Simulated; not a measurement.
**Geometry relaxation, with input and output: ZnSe (part 1 of 2)**

- system: ZnSe (2 atoms in the cell)
- method: DFT PBE, scalar-relativistic, plane waves, PAW, no spin polarisation

The structure derives from an entry of the Crystallography Open Database. It belongs to a series of runs on one base structure; here: film's bulk on the substrate's plane, third vector and atoms relaxed. Figures and captions count atoms from 1; the log counts them from 0 in places.

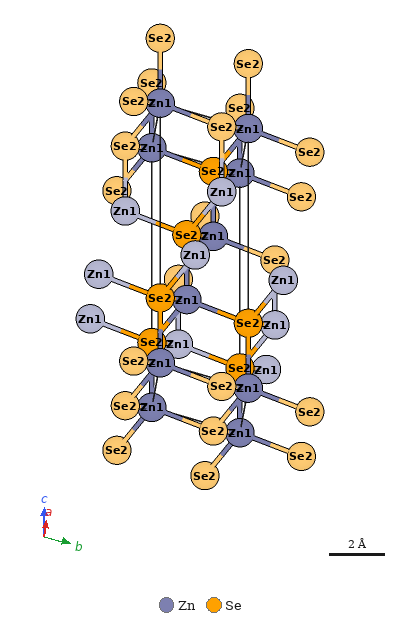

**Figure 1.** The structure as given in the input (ball-and-stick view of the cell 3 times as large as that of the calculation, set on its symmetry axes, seen at an oblique angle; neighbours outside the cell are drawn fainter; atoms are numbered from 1 in the order of the input). An atom can appear more than once, as a periodic image. Near neighbours in the periodic cell (some may lie outside the picture): Zn has 4 Se at 2.41 to 2.60 Å; Se has 4 Zn at 2.41 to 2.60 Å.

**Input**
```yaml
crystal:
  lattice:
    - [3.8938964222, 0.0, 0.0]
    - [-1.9469482111, 3.3722132213, 0.0]
    - [1.9469482111, -1.1240710738, 3.4722187542]
  atoms:
    - { symbol: Zn, position: [0.0, 0.0, 0.0] }
    - { symbol: Se, position: [0.75, 0.25, 0.75] }
basis:
  ecutwfc: 420
kpoints:
  mp_grid: { grid: [9, 9, 8] }
hamiltonian:
  xc: pbe
scf:
  occupations: { method: gaussian, width: 0.02 }
output:
  forces: true
  stress: true
  eigenvalues: true
  write_density: true
  write_potential: true
  elf: true
  volumetric_format: npy
relax:
  adjacent_minimum: "off"
  f_tol: 0.01
  max_steps: 50
  cell: { fix: [a, b, gamma], stress_tol: 0.1 }
```

Run as:
```bash
dft run input.yaml --threads 1 --pin off --max-ram 2560MiB --backend cpu --events-out ev --progress --plain --runs-dir out
```

**Log**
```
Warning: crystal.symmetry: narrowed to the stabiliser of the k-point mesh — unitary ops 6 → 2; excluded 4 operations that carry a point of the 9×9×8 mesh (shift [0, 0, 0]) off the mesh (the run samples exactly the mesh kpoints.mp_grid names, as under crystal.symmetry.detect: false, and its converged state has the mesh's symmetry, not the crystal's; ε∞, the Born charges and the force constants of a linear response (`dielectric:` by the response, `phonons.method: dfpt`) are averaged over those of the crystal's operations that the state keeps within a tolerance, where `mesh_tensors`, `unaveraged_element` or `gamma_mean_max_change_ev_ang2` stands beside them; a row that `dielectric.field_direction` solves alone is averaged likewise, with nothing beside; a Γ-centred mesh of equal divisions is mapped onto itself by every operation and keeps the whole group, as does a half-shifted one under kpoints.further_shifts: images)
Engine: dft, x86_64-unknown-linux-gnu
Pseudopotentials: kind: paw
Pseudopotential: Zn, paw, valence charge 12, recommended cutoff 420 eV (normal), Zn.paw
Pseudopotential: Se, paw, valence charge 16, recommended cutoff 420 eV (normal), Se.paw
Functional definition: PBE
  parameter kappa = 0.804
  parameter beta = 0.06672455060314922
  exchange = pbe_x(kappa = kappa, mu = beta*pi^2/3)
  correlation = pbe_c(beta = beta)
Crystal: 2 atoms, lattice volume = 45.594 Å³
Basis set: ecut = 420 eV, 917 PW (Γ), exchange–correlation on 54×54×60 points (8 copies of the dense FFT grid, shifted against one another)
Bands: 18, of which v1, the nominal top of the filled ones, is band 14 counted from 1 (13 counted from 0)
Symmetry: 2 space group operations
k-points: 185 of 648 (time reversal used)
Non-local potential: Zn, projectors of the file, l = 0: 2, l = 1: 2, l = 2: 3, l = 3: 1
Non-local potential: Se, projectors of the file, l = 0: 2, l = 1: 2, l = 2: 3, l = 3: 1
PAW form: soft (Blöchl's): semilocal exchange-correlation on the pseudo side does not see the compensation charge
PAW one-centre angular grid: Zn, 590 points (default); XC on 64 Gauss nodes
PAW one-centre angular grid: Se, 590 points (default); XC on 64 Gauss nodes
Initial density: superposition of atomic densities (neutral atoms: chi_scale 0, normalization atom), corrected by the library's trained network
Initial wavefunctions: pseudopotential atomic-orbital guess
Functional: x = pbe(κ = 0.804, μ = 0.2195149727645171), c = pbe(β = 0.06672455060314922)
SCF iter   1: F=—  HF=-8789.449008 eV  |F-HF|=—  |Δ(HF+E_count)|=         —  Δρ=7.92e-4  dr2=4.26e-4  ethr=1.77e-3  ⟨swp⟩=6.0  Hψ=17636  notcnv=0
preconditioner: auto → none  [insulator: Δε(μ)=1.092 eV  Ē_g=11.915 eV  σ=0.020 eV  W_gap=1.00  n_scr=14 (ndim 8)  ℏωp=23.3 eV  f_vac=0.118  D(μ)=0.00/eV (n_scr^D=0)  ε∞_Penn≈4.8]
SCF iter   2: F=—  HF=-8789.448871 eV  |F-HF|=—  |Δ(HF+E_count)|=   1.37e-4  Δρ=3.75e-4  dr2=3.52e-5  ethr=1.52e-6  ⟨swp⟩=2.0  Hψ=8042  notcnv=0
SCF iter   3: F=—  HF=-8789.448894 eV  |F-HF|=—  |Δ(HF+E_count)|=   2.32e-5  Δρ=1.67e-4  dr2=6.91e-6  ethr=1.26e-7  ⟨swp⟩=2.0  Hψ=5258  notcnv=0
SCF iter   4: F=—  HF=-8789.448897 eV  |F-HF|=—  |Δ(HF+E_count)|=   2.39e-6  Δρ=7.69e-5  dr2=1.09e-6  ethr=2.47e-8  ⟨swp⟩=2.0  Hψ=4810  notcnv=0
SCF iter   5: F=—  HF=-8789.448900 eV  |F-HF|=—  |Δ(HF+E_count)|=   3.08e-6  Δρ=1.77e-5  dr2=1.78e-7  ethr=3.89e-9  ⟨swp⟩=2.0  Hψ=5920  notcnv=0
SCF iter   6: F=-8789.448900 eV  HF=-8789.448900 eV  |F-HF|=9.61e-9  |Δ(HF+E_count)|=   7.86e-8  Δρ=4.02e-6  dr2=4.78e-9  ethr=3.57e-10  ⟨swp⟩=9.5  Hψ=26191  notcnv=0
SCF 1 converged in 6 iterations: F = -8789.448900 eV  dr2 = 4.78e-9
  Residual-converged pass: ⟨swp⟩=1.0  Hψ=4070  notcnv=0  max |occ|·‖R‖ = 7.0e-9 eV (tolerance 1.0e-8 eV)  dr2=4.78e-9  dr2_onsite=3.72e-9  max |Δocc| = 0.0e0
  greatest PAW one-centre occupation: 1.000 electrons in one spin orbital (limit 2), on the Se atom at site 1 (counted from 0), in its partial waves of l = 2
relax step   1: F+E_penalty+E_count = -8789.44889991 eV  Δ(F+E_penalty+E_count) = +0.000e0 eV  max|allowed force component| = 3.966e-1 eV/Å  Δτ_max = 0.0000 Å  P = +2.775 GPa  Ω = 45.594 Å³  fix = [a, b, gamma]  reactions: a +5.790, b +5.790 GPa; gamma -3.343 GPa/rad  (6 SCF iters, dr2 threshold 1.00e-7 eV, accepted)
Crystal: 2 atoms, lattice volume = 44.740 Å³
Basis set: ecut = 420 eV, 887 PW (Γ), exchange–correlation on 54×54×60 points (8 copies of the dense FFT grid, shifted against one another)
Initial density: handed on by an earlier stage of this run
Initial wavefunctions: those handed on with the density
iter 1 solved again at ethr=7.29e-6 eV; its pass at ethr=3.10e-3 eV (dr2=2.04e-3 eV) is discarded
SCF iter   1: F=—  HF=-8789.473080 eV  |F-HF|=—  |Δ(HF+E_count)|=         —  Δρ=2.59e-3  dr2=2.07e-3  ethr=7.29e-6  ⟨swp⟩=2.2  Hψ=23648  notcnv=0
preconditioner: auto → none  [insulator: Δε(μ)=1.159 eV  Ē_g=12.004 eV  σ=0.020 eV  W_gap=1.00  n_scr=14 (ndim 8)  ℏωp=23.6 eV  f_vac=0.107  D(μ)=0.00/eV (n_scr^D=0)  ε∞_Penn≈4.9]
SCF iter   2: F=—  HF=-8789.472393 eV  |F-HF|=—  |Δ(HF+E_count)|=   6.87e-4  Δρ=9.62e-4  dr2=2.23e-4  ethr=7.29e-6  ⟨swp⟩=2.0  Hψ=5552  notcnv=0
SCF iter   3: F=—  HF=-8789.472405 eV  |F-HF|=—  |Δ(HF+E_count)|=   1.21e-5  Δρ=4.27e-4  dr2=5.93e-5  ethr=7.96e-7  ⟨swp⟩=2.0  Hψ=5495  notcnv=0
SCF iter   4: F=—  HF=-8789.472390 eV  |F-HF|=—  |Δ(HF+E_count)|=   1.46e-5  Δρ=1.71e-4  dr2=6.64e-6  ethr=2.12e-7  ⟨swp⟩=2.0  Hψ=4810  notcnv=0
SCF iter   5: F=—  HF=-8789.472393 eV  |F-HF|=—  |Δ(HF+E_count)|=   2.62e-6  Δρ=3.95e-5  dr2=4.41e-7  ethr=2.37e-8  ⟨swp⟩=2.0  Hψ=4754  notcnv=0
SCF iter   6: F=-8789.472393 eV  HF=-8789.472393 eV  |F-HF|=7.54e-9  |Δ(HF+E_count)|=   3.50e-7  Δρ=1.13e-5  dr2=2.34e-8  ethr=7.14e-10  ⟨swp⟩=9.9  Hψ=29652  notcnv=0
SCF 2 converged in 6 iterations: F = -8789.472393 eV  dr2 = 2.34e-8
  Residual-converged pass: ⟨swp⟩=1.0  Hψ=4070  notcnv=0  max |occ|·‖R‖ = 7.0e-9 eV (tolerance 1.0e-8 eV)  dr2=2.34e-8  dr2_onsite=1.82e-8  max |Δocc| = 0.0e0
relax step   2: F+E_penalty+E_count = -8789.47239336 eV  Δ(F+E_penalty+E_count) = -2.349e-2 eV  max|allowed force component| = 2.421e-1 eV/Å  Δτ_max = 0.0170 Å  P = +3.520 GPa  Ω = 44.740 Å³  energy of the carried Pulay correction = +2.995e-4 eV  fix = [a, b, gamma]  reactions: a +5.856, b +5.856 GPa; gamma -3.381 GPa/rad  (6 SCF iters, dr2 threshold 2.00e-7 eV, accepted)
Crystal: 2 atoms, lattice volume = 44.353 Å³
iter 1 solved again at ethr=1.19e-5 eV; its pass at ethr=3.10e-3 eV (dr2=3.32e-3 eV) is discarded
SCF iter   1: F=—  HF=-8789.478983 eV  |F-HF|=—  |Δ(HF+E_count)|=         —  Δρ=3.76e-3  dr2=3.42e-3  ethr=1.19e-5  ⟨swp⟩=1.9  Hψ=21873  notcnv=0
preconditioner: auto → none  [insulator: Δε(μ)=1.160 eV  Ē_g=12.032 eV  σ=0.020 eV  W_gap=1.00  n_scr=14 (ndim 8)  ℏωp=23.7 eV  f_vac=0.105  D(μ)=0.00/eV (n_scr^D=0)  ε∞_Penn≈4.9]
SCF iter   2: F=—  HF=-8789.477711 eV  |F-HF|=—  |Δ(HF+E_count)|=   1.27e-3  Δρ=1.30e-3  dr2=3.41e-4  ethr=1.19e-5  ⟨swp⟩=2.0  Hψ=5556  notcnv=0
SCF iter   3: F=—  HF=-8789.477695 eV  |F-HF|=—  |Δ(HF+E_count)|=   1.62e-5  Δρ=3.12e-4  dr2=2.40e-5  ethr=1.22e-6  ⟨swp⟩=2.0  Hψ=5554  notcnv=0
SCF iter   4: F=—  HF=-8789.477711 eV  |F-HF|=—  |Δ(HF+E_count)|=   1.66e-5  Δρ=2.59e-4  dr2=1.85e-5  ethr=8.58e-8  ⟨swp⟩=2.4  Hψ=6286  notcnv=0
SCF iter   5: F=—  HF=-8789.477705 eV  |F-HF|=—  |Δ(HF+E_count)|=   6.50e-6  Δρ=3.83e-5  dr2=2.33e-7  ethr=6.60e-8  ⟨swp⟩=2.0  Hψ=4810  notcnv=0
SCF iter   6: F=-8789.477705 eV  HF=-8789.477705 eV  |F-HF|=5.51e-8  |Δ(HF+E_count)|=   3.11e-7  Δρ=1.19e-5  dr2=4.34e-8  ethr=7.14e-10  ⟨swp⟩=10.1  Hψ=30070  notcnv=0
SCF 3 converged in 6 iterations: F = -8789.477705 eV  dr2 = 4.34e-8
  Residual-converged pass: ⟨swp⟩=1.0  Hψ=4070  notcnv=0  max |occ|·‖R‖ = 7.1e-9 eV (tolerance 1.0e-8 eV)  dr2=4.34e-8  dr2_onsite=4.22e-8  max |Δocc| = 0.0e0
relax step   3: F+E_penalty+E_count = -8789.47770515 eV  Δ(F+E_penalty+E_count) = -5.312e-3 eV  max|allowed force component| = 9.529e-2 eV/Å  Δτ_max = 0.0287 Å  P = +3.788 GPa  Ω = 44.353 Å³  energy of the carried Pulay correction = +4.371e-4 eV  fix = [a, b, gamma]  reactions: a +5.236, b +5.236 GPa; gamma -3.024 GPa/rad  (6 SCF iters, dr2 threshold 2.00e-7 eV, accepted)
Crystal: 2 atoms, lattice volume = 44.554 Å³
iter 1 solved again at ethr=7.18e-7 eV; its pass at ethr=3.10e-3 eV (dr2=2.01e-4 eV) is discarded
SCF iter   1: F=—  HF=-8789.478804 eV  |F-HF|=—  |Δ(HF+E_count)|=         —  Δρ=8.55e-4  dr2=2.07e-4  ethr=7.18e-7  ⟨swp⟩=3.2  Hψ=22693  notcnv=0
preconditioner: auto → none  [insulator: Δε(μ)=1.149 eV  Ē_g=12.002 eV  σ=0.020 eV  W_gap=1.00  n_scr=14 (ndim 8)  ℏωp=23.6 eV  f_vac=0.109  D(μ)=0.00/eV (n_scr^D=0)  ε∞_Penn≈4.9]
SCF iter   2: F=—  HF=-8789.478729 eV  |F-HF|=—  |Δ(HF+E_count)|=   7.52e-5  Δρ=2.94e-4  dr2=1.94e-5  ethr=7.18e-7  ⟨swp⟩=2.0  Hψ=4435  notcnv=0
SCF iter   3: F=—  HF=-8789.478731 eV  |F-HF|=—  |Δ(HF+E_count)|=   1.99e-6  Δρ=6.05e-5  dr2=9.19e-7  ethr=6.94e-8  ⟨swp⟩=2.0  Hψ=4814  notcnv=0
SCF iter   4: F=—  HF=-8789.478732 eV  |F-HF|=—  |Δ(HF+E_count)|=   1.23e-6  Δρ=6.45e-5  dr2=1.17e-6  ethr=7.14e-10  ⟨swp⟩=12.0  Hψ=32858  notcnv=0
SCF iter   5: F=-8789.478732 eV  HF=-8789.478732 eV  |F-HF|=2.80e-9  |Δ(HF+E_count)|=   4.81e-7  Δρ=7.10e-6  dr2=9.30e-9  ethr=7.14e-10  ⟨swp⟩=7.0  Hψ=23676  notcnv=0
SCF 4 converged in 5 iterations: F = -8789.478732 eV  dr2 = 9.30e-9
relax step   4: F+E_penalty+E_count = -8789.47873170 eV  Δ(F+E_penalty+E_count) = -1.027e-3 eV  max|allowed force component| = 3.846e-4 eV/Å  Δτ_max = 0.0061 Å  P = +3.517 GPa  Ω = 44.554 Å³  energy of the carried Pulay correction = +3.654e-4 eV  fix = [a, b, gamma]  reactions: a +5.280, b +5.280 GPa; gamma -3.049 GPa/rad  (5 SCF iters, dr2 threshold 2.00e-7 eV, accepted)
Initial wavefunctions: pseudopotential atomic-orbital guess (no wavefunctions were taken with the density)
iter 1 solved again at ethr=5.61e-8 eV; its pass at ethr=3.10e-3 eV (dr2=1.57e-5 eV) is discarded
SCF iter   1: F=—  HF=-8789.478367 eV  |F-HF|=—  |Δ(HF+E_count)|=         —  Δρ=4.36e-5  dr2=2.15e-7  ethr=5.61e-8  ⟨swp⟩=2.5  Hψ=25060  notcnv=0
preconditioner: auto → none  [insulator: Δε(μ)=1.146 eV  Ē_g=12.003 eV  σ=0.020 eV  W_gap=1.00  n_scr=14 (ndim 8)  ℏωp=23.6 eV  f_vac=0.107  D(μ)=0.00/eV (n_scr^D=0)  ε∞_Penn≈4.9]
SCF iter   2: F=—  HF=-8789.478369 eV  |F-HF|=—  |Δ(HF+E_count)|=   2.17e-6  Δρ=4.34e-5  dr2=3.65e-7  ethr=7.67e-10  ⟨swp⟩=2.0  Hψ=5916  notcnv=0
SCF iter   3: F=—  HF=-8789.478369 eV  |F-HF|=—  |Δ(HF+E_count)|=   1.22e-7  Δρ=1.71e-5  dr2=9.20e-8  ethr=7.67e-10  ⟨swp⟩=2.0  Hψ=4810  notcnv=0
SCF iter   4: F=—  HF=-8789.478369 eV  |F-HF|=—  |Δ(HF+E_count)|=   6.30e-8  Δρ=2.60e-6  dr2=1.38e-9  ethr=3.28e-10  ⟨swp⟩=2.0  Hψ=4810  notcnv=0
SCF iter   5: F=—  HF=-8789.478369 eV  |F-HF|=—  |Δ(HF+E_count)|=  3.46e-10  Δρ=9.06e-7  dr2=1.15e-10  ethr=4.94e-12  ⟨swp⟩=2.0  Hψ=5920  notcnv=0
SCF iter   6: F=-8789.478369 eV  HF=-8789.478369 eV  |F-HF|=3.64e-12  |Δ(HF+E_count)|=  2.13e-10  Δρ=1.01e-7  dr2=1.29e-12  ethr=1.00e-12  ⟨swp⟩=5.7  Hψ=15094  notcnv=0
SCF 5 converged in 6 iterations: F = -8789.478369 eV  dr2 = 1.29e-12
relax step   5: F+E_penalty+E_count = -8789.47836944 eV  Δ(F+E_penalty+E_count) = +3.623e-4 eV  max|allowed force component| = 5.281e-4 eV/Å  Δτ_max = 0.0000 Å  P = +3.515 GPa  Ω = 44.554 Å³  fix = [a, b, gamma]  reactions: a +5.279, b +5.279 GPa; gamma -3.048 GPa/rad  stress off target by 1.19e-2 GPa on what of the cell is left free  SCF on the basis re-selected at this cell (its energy is not comparable with the rows above)  (6 SCF iters)
```

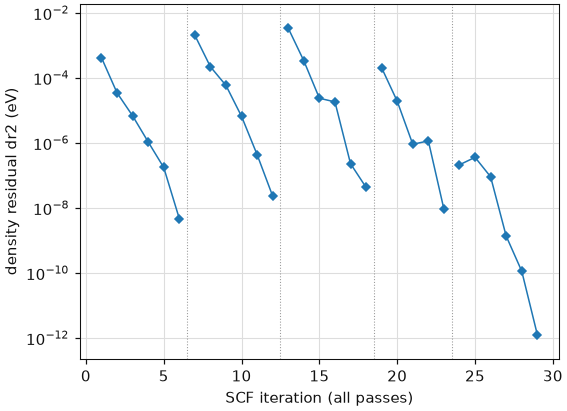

**Figure 2.** Convergence of the self-consistent field: density residual dr2 against the SCF iteration. The dotted lines part the SCF passes of the relaxation: geometry steps, rejected trials and re-solves on a re-selected basis. The 5 passes take 5 to 6 iterations each, 29 in all.

Time and hardware: the PBE cell relaxation behind this (2 atoms in its input) took 1.9 min (wall time) on one thread of Intel Xeon Platinum 8259CL (Skylake/Cascade Lake), with a peak memory of 0.54 GiB. The host was shared with other jobs. The program was a development build.
